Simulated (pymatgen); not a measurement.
# X-ray and neutron powder patterns of Mo₃Ge

Mo₃Ge, cubic, space group Pm3̄n (No. 223), a = 4.940 Å (computed by DFT). Both patterns were computed from this one structure by kinematic theory, for Cu Kα₁ radiation (1.5406 Å) and neutrons of 1.494 Å (nuclear scattering alone). The axis d doesn’t depend on the wavelength, so lines of the same planes stand at the same place.

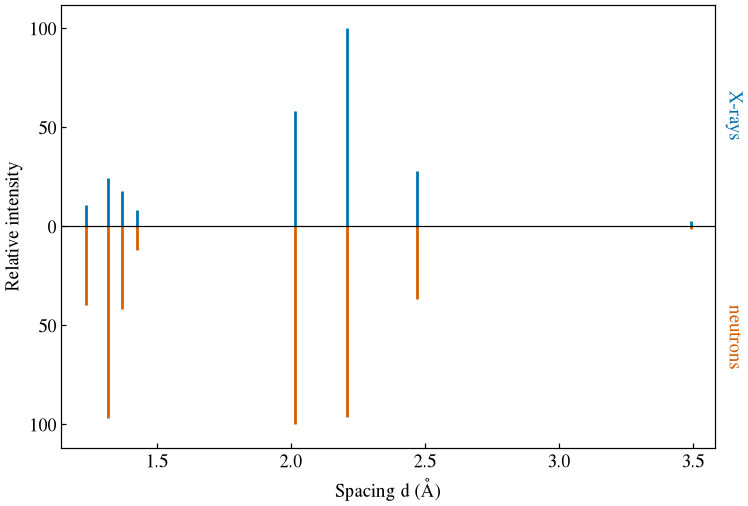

In the range that both cover, (210) (d = 2.209 Å) is the strongest line with X-rays and (211) (d = 2.017 Å) with neutrons. (321) goes from 24 % with X-rays to 97 % with neutrons. X-rays scatter from electrons, so Mo with 42 of them outweighs Ge with 32, and the atoms' scattering falls off towards small d. Neutrons scatter from nuclei, without such a fall-off, and with scattering lengths that have nothing to do with the number of electrons: 6.7 fm for Mo and 8.2 fm for Ge. The X-ray pattern was computed with B factors of 0.9 to 1.0 Å², the neutron pattern with the atoms at rest. Both patterns are scaled to their strongest line in the range shown; lines under about 2 % are missing. The run says nothing on whether this crystal structure is the stable one.

Wall times of the underlying runs (pymatgen, GeMo3), all on 1 thread of Arm Neoverse V2, shared host:

| run | wall time |
| --- | --- |
| X-ray powder pattern | 1.3 s |
| neutron powder pattern | 1.3 s |
